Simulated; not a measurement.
# SnH₂+ (doublet): correlated methods under varied settings at angle H2–Sn1–H3 = 180.0°

What do other methods and options give for SnH₂+ (doublet) at this geometry, and how long do they take?

Program: an electronic-structure code, Gaussian basis. Level of theory: the settings change from run to run. These are calculated values, not measurements.

15 further runs of the same task are left out: 9 that didn't finish, 6 set aside as unsound or not needed.

### 1 The geometry

The geometry derives from a PBE0/def2-TZVP stationary point (not a proven minimum). One angle is set to the value named; bond lengths are kept. No spin-orbit coupling is included. Elements past krypton take def2 core potentials.

3 atoms, charge 1, spin multiplicity 2.

Atoms are counted from 1 here; the program's logs count them from 0.

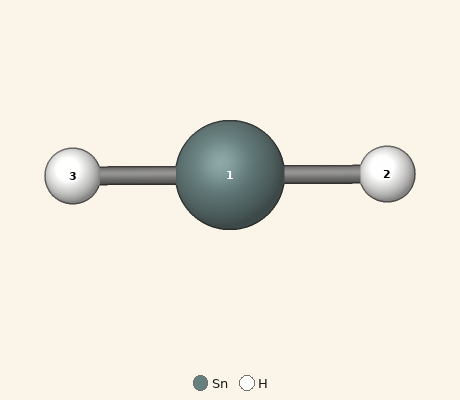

The structure; tin teal, hydrogen white; atoms are numbered from 1 in the order of the file.

### 2 CCSDT on UHF/def2-TZVP

in.yaml reads:

```yaml
crystal:
  periodic: [false, false, false]
  atoms:
    - {symbol: Sn, position_ang: [0.000000, 0.000000, 0.000000]}
    - {symbol: H, position_ang: [0.000000, 0.000000, -1.655400]}
    - {symbol: H, position_ang: [0.000000, 0.000000, 1.655400]}
basis:
  gaussian: {orbitals: def2-TZVP}
total_charge: 1
magnetization: {spin_polarized: true, initial_magnetization: 1}
correlation: {method: ccsdt, electrons: outside_noble_gas}
```

Started as:

```sh
$ dft run in.yaml --threads 1 --pin off --events-out ev --progress --plain --max-ram 2393MiB
```

Log (excerpt; [...] marks lines left out):

```text
Functional definition: HF
  name "HF"
  cite "Fock, Z. Phys. 61, 126 (1930) doi:10.1007/BF01340294"
  parent pbe
[...]
1002 factors; integrals over basis functions are off by at most 1.8e-7 eV
[...]
mean field -5827.54591001 eV, -214.1583621405 hartree, gradient 2.5e-6 eV, S^2 0.776000; 5 other end points of the search recorded, 0 dependent functions left out
determinant -5827.54591001 eV, -214.1583621405 hartree, with singles and doubles -5829.90406894 eV, -214.2450228827 hartree
determinant -5826.03520742 eV, -214.1028448440 hartree, with singles and doubles -5828.43844280 eV, -214.1911621153 hartree
9 core orbitals not correlated: weight in the atoms' cores, before any rotation towards them, 0.997 or more for the frozen orbitals, at most 0.003 for the correlated occupied ones
reference -5827.54591001 eV, -214.1583621405 hartree; 3, 2 occupied and 50, 51 virtual orbitals, 1002 factors
second order -1.76791221 eV of doubles, -0.00000000 eV of singles
cycle   1  -2.12435391 eV  change   -3.6e-1 eV  update   5.7e-2
[...]
cycle  13  -2.38279158 eV  change    2.8e-7 eV  update   2.5e-7
Total energy: -5829.92870159 eV, -214.2459281160 hartree
```

Wall time 18 s (1 thread of AMD EPYC, shared host); peak memory 0.33 GiB.

From the report: ⟨S²⟩ of the determinant 0.776 (pure doublet: 0.75); correlation -2.3828 eV; T1 0.019; largest double amplitude 0.12.

### 3 BCCD/def2-SVP

in.yaml, as its differences from that of step 2:

```diff
@@ -7,5 +7,6 @@
 basis:
-  gaussian: {orbitals: def2-TZVP}
+  gaussian: {orbitals: def2-SVP}
 total_charge: 1
 magnetization: {spin_polarized: true, initial_magnetization: 1}
-correlation: {method: ccsdt, electrons: outside_noble_gas}
+hamiltonian: {xc: {name: PBE0}}
+correlation: {method: bccd, electrons: all}
```

Launched as before.

Log (excerpt; [...] marks lines left out):

```text
Functional definition: PBE0
  name "PBE0"
  cite "Adamo & Barone, J. Chem. Phys. 110, 6158 (1999) doi:10.1063/1.478522"
  cite "Perdew, Burke & Ernzerhof, Phys. Rev. Lett. 77, 3865 (1996) doi:10.1103/PhysRevLett.77.3865"
  parent pbe
[...]
444 factors; integrals over basis functions are off by at most 5.2e-4 eV
[...]
mean field -5853.19042190 eV, -215.1007805699 hartree, gradient 5.3e-7 eV, S^2 0.755377; 2 other end points of the search recorded, 0 dependent functions left out
reference -5827.06451613 eV, -214.1406712417 hartree; 12, 11 occupied and 24, 25 virtual orbitals, 444 factors
second order -2.85786708 eV of doubles, -0.17254981 eV of singles
cycle   1  -3.27911626 eV  change   -2.5e-1 eV  update   5.3e-2
[...]
cycle   8  -3.45442919 eV  change   -1.5e-5 eV  update   2.4e-5
Total energy: -5830.51894532 eV, -214.2676191729 hartree
```

Wall time 2.3 s (1 thread of AMD EPYC, shared host).

From the report: ⟨S²⟩ of the determinant 0.755 (pure doublet: 0.75); correlation -3.4544 eV; largest double amplitude 0.12.

### 4 MRCISD+Q(relaxed)(3,6)/def2-SVP

in.yaml, as its differences from that of step 3:

```diff
@@ -9,4 +9,3 @@
 total_charge: 1
-magnetization: {spin_polarized: true, initial_magnetization: 1}
-hamiltonian: {xc: {name: PBE0}}
-correlation: {method: bccd, electrons: all}
+magnetization: {spin_polarized: false, initial_magnetization: 1}
+correlation: {method: fic_mrcisd_q_relaxed, electrons: outside_noble_gas, active_space: {window: {electrons: 3, orbitals: 6}}}
```

Same command.

Log (excerpt; [...] marks lines left out):

```text
Functional definition: HF
  name "HF"
  cite "Fock, Z. Phys. 61, 126 (1930) doi:10.1007/BF01340294"
  parent pbe
[...]
444 factors; integrals over basis functions are off by at most 5.2e-4 eV
[...]
mean field -5827.18785520 eV, -214.1452038688 hartree, gradient 5.8e-7 eV, S^2 0.750000; 4 other end points of the search recorded, 0 dependent functions left out
reference -5827.18785520 eV, -214.1452038688 hartree; 12, 11 occupied and 24, 25 virtual orbitals, 444 factors
state -5828.03273988 eV, -214.1762528081 hartree
contracted CI cycle   1: correlation -0.00000000 eV, -0.0000000000 hartree, residual 7.78e0 eV
contracted CI cycle   2: correlation -1.23079599 eV, -0.0452309185 hartree, residual 2.19e0 eV
contracted CI cycle   3: correlation -1.32655040 eV, -0.0487498279 hartree, residual 9.83e-1 eV
contracted CI cycle   4: correlation -1.34599301 eV, -0.0494643309 hartree, residual 4.37e-1 eV
contracted CI cycle   5: correlation -1.35025434 eV, -0.0496209316 hartree, residual 1.93e-1 eV
contracted CI cycle   6: correlation -1.35100642 eV, -0.0496485702 hartree, residual 7.67e-2 eV
contracted CI cycle   7: correlation -1.35112213 eV, -0.0496528225 hartree, residual 3.39e-2 eV
contracted CI cycle   8: correlation -1.35114331 eV, -0.0496536008 hartree, residual 1.43e-2 eV
contracted CI cycle   9: correlation -1.35114724 eV, -0.0496537452 hartree, residual 6.11e-3 eV
contracted CI cycle  10: correlation -1.35114801 eV, -0.0496537737 hartree, residual 2.47e-3 eV
contracted CI cycle  11: correlation -1.35114813 eV, -0.0496537778 hartree, residual 9.97e-4 eV
state -5828.03273988 eV, -214.1762528081 hartree; corrected -5829.44250357 eV, -214.2280606682 hartree
Total energy: -5829.44250357 eV, -214.2280606682 hartree
```

It took 4 s on 1 thread of AMD EPYC, shared host.

From the report: 28 determinants; active occupations 1.95, 1.00, 0.04, 0.01, 0.00, 0.00.

### 5 CCSDT(Q)/B on ROHF/def2-SVP

in.yaml, as its differences from that of step 4:

```diff
@@ -10,2 +10,5 @@
 magnetization: {spin_polarized: false, initial_magnetization: 1}
-correlation: {method: fic_mrcisd_q_relaxed, electrons: outside_noble_gas, active_space: {window: {electrons: 3, orbitals: 6}}}
+correlation: {method: ccsdt_q_b, electrons: outside_noble_gas}
+accuracy: high
+scf: {omitted_lower_state_checks: [cluster_reference]}
+output: {forces: true}
```

Same command.

Log (excerpt; [...] marks lines left out):

```text
Functional definition: HF
  name "HF"
  cite "Fock, Z. Phys. 61, 126 (1930) doi:10.1007/BF01340294"
  parent pbe
[...]
811 factors; integrals over basis functions are off by at most 2.9e-9 eV
[...]
mean field -5827.18790582 eV, -214.1452057290 hartree, gradient 2.8e-8 eV, S^2 0.750000; 4 other end points of the search recorded, 0 dependent functions left out
9 core orbitals not correlated: weight in the atoms' cores, before any rotation towards them, 0.998 or more for the frozen orbitals, at most 0.002 for the correlated occupied ones
reference -5827.18790582 eV, -214.1452057290 hartree; 3, 2 occupied and 24, 25 virtual orbitals, 811 factors
second order -1.57756243 eV of doubles, -0.05283388 eV of singles
cycle   1  -1.99551661 eV  change   -3.6e-1 eV  update   5.6e-2
[...]
cycle  19  -2.22907908 eV  change  -9.5e-11 eV  update  5.7e-10
perturbative correction -0.00100857 eV, -0.0000370641 hartree
[...]
Total energy: -5829.41799347 eV, -214.2271599385 hartree
Atom 0 at     0.000000     0.000000     0.000000 Å, force    -0.000000     0.000000    -0.000000 eV/Å
Atom 1 at     0.000000     0.000000    -1.655400 Å, force     0.000000    -0.000000    -0.381022 eV/Å
Atom 2 at     0.000000     0.000000     1.655400 Å, force     0.000000    -0.000000     0.381022 eV/Å
Dipole moment:     0.000000     0.000000     0.000000 e Å
Checks for a lower state left out: cluster_reference
```

Wall time 24 s (1 thread of AMD EPYC, shared host); peak memory 0.36 GiB.

From the report: correlation -2.2301 eV; T1 0.024; largest double amplitude 0.12.

### 6 CCSD/def2-SVPD

in.yaml reads:

```yaml
crystal:
  periodic: [false, false, false]
  atoms:
    - {symbol: Sn, position_ang: [0.000000, 0.000000, 0.000000]}
    - {symbol: H, position_ang: [0.000000, 0.000000, -1.655400]}
    - {symbol: H, position_ang: [0.000000, 0.000000, 1.655400]}
basis:
  gaussian: {orbitals: def2-SVPD, point_charges: [{charge: -1.00, position_ang: [3.838, -0.514, 0.120]}]}
total_charge: 1
magnetization: {spin_polarized: true, initial_magnetization: 1}
hamiltonian: {xc: {name: PBE0}, pseudopotentials: {relativity: scalar}}
correlation: {method: ccsd, electrons: all}
accuracy: high
output: {forces: true}
```

Same command.

Log (excerpt; [...] marks lines left out):

```text
Functional definition: PBE0
  name "PBE0"
  cite "Adamo & Barone, J. Chem. Phys. 110, 6158 (1999) doi:10.1063/1.478522"
  cite "Perdew, Burke & Ernzerhof, Phys. Rev. Lett. 77, 3865 (1996) doi:10.1103/PhysRevLett.77.3865"
  parent pbe
[...]
1055 factors; integrals over basis functions are off by at most 2.0e-9 eV
[...]
mean field -5857.16707693 eV, -215.2469199468 hartree, gradient 2.4e-8 eV, S^2 0.755448; 6 other end points of the search recorded, 0 dependent functions left out
reference -5831.06423540 eV, -214.2876582137 hartree; 12, 11 occupied and 36, 37 virtual orbitals, 1055 factors
second order -3.05123851 eV of doubles, -0.17940535 eV of singles
cycle   1  -3.47351071 eV  change   -2.4e-1 eV  update   5.5e-2
[...]
cycle  21  -3.65548505 eV  change   -1.9e-9 eV  update   1.8e-9
[...]
Total energy: -5834.71972046 eV, -214.4219948117 hartree
Relativity: scalar
Atom 0 at     0.000000     0.000000     0.000000 Å, force     1.377382    -0.184464     0.037838 eV/Å
Atom 1 at     0.000000     0.000000    -1.655400 Å, force    -0.095380     0.012774    -0.071685 eV/Å
Atom 2 at     0.000000     0.000000     1.655400 Å, force    -0.099728     0.013356     0.072687 eV/Å
Dipole moment:     0.213736    -0.028624     0.008753 e Å
```

Run time: 40 s. Hardware: 1 thread of AMD EPYC, shared host; peak memory 0.37 GiB.

From the report: ⟨S²⟩ of the determinant 0.755 (pure doublet: 0.75); correlation -3.6555 eV; T1 0.011; largest double amplitude 0.09. The orbitals are Kohn-Sham ones, so correlation energy and T1 don't compare with those on Hartree-Fock orbitals.

### 7 All runs side by side

Where basis and cores are those of an earlier FCI/def2-SVP run (-5829.4175 eV), and the state is the same kind, the miss against it is given.

```tsv
level	correlated	functions	energy (eV)	from FCI (meV)	time
CCSDT on UHF/def2-TZVP	outside noble gas	62	-5829.9287		18 s
BCCD/def2-SVP (on PBE0 orbitals)	all	36	-5830.5189		2.3 s
MRCISD+Q(relaxed)(3,6)/def2-SVP	outside noble gas	36	-5829.4425	-25.0	4 s
CCSDT(Q)/B on ROHF/def2-SVP	outside noble gas	36	-5829.4180	-0.4	24 s
CCSD/def2-SVPD (beside a point charge, on PBE0 orbitals, relativity set)	all	48	-5834.7197		40 s
```

### 8 Results

| quantity | value |
| --- | --- |
| runs | 5 |
| quickest | BCCD/def2-SVP (on PBE0 orbitals), 2.3 s |
| slowest | CCSD/def2-SVPD (beside a point charge, on PBE0 orbitals, relativity set), 40 s |

**Reading.** Total energies in different bases, with other cores or another treatment of relativity can't be set against each other. CCSD/def2-SVPD (beside a point charge, on PBE0 orbitals, relativity set) took 17 times as long as BCCD/def2-SVP (on PBE0 orbitals); the jobs differ in more than the method. Among the correlated runs with a miss given, it spans -25 to -0 meV.
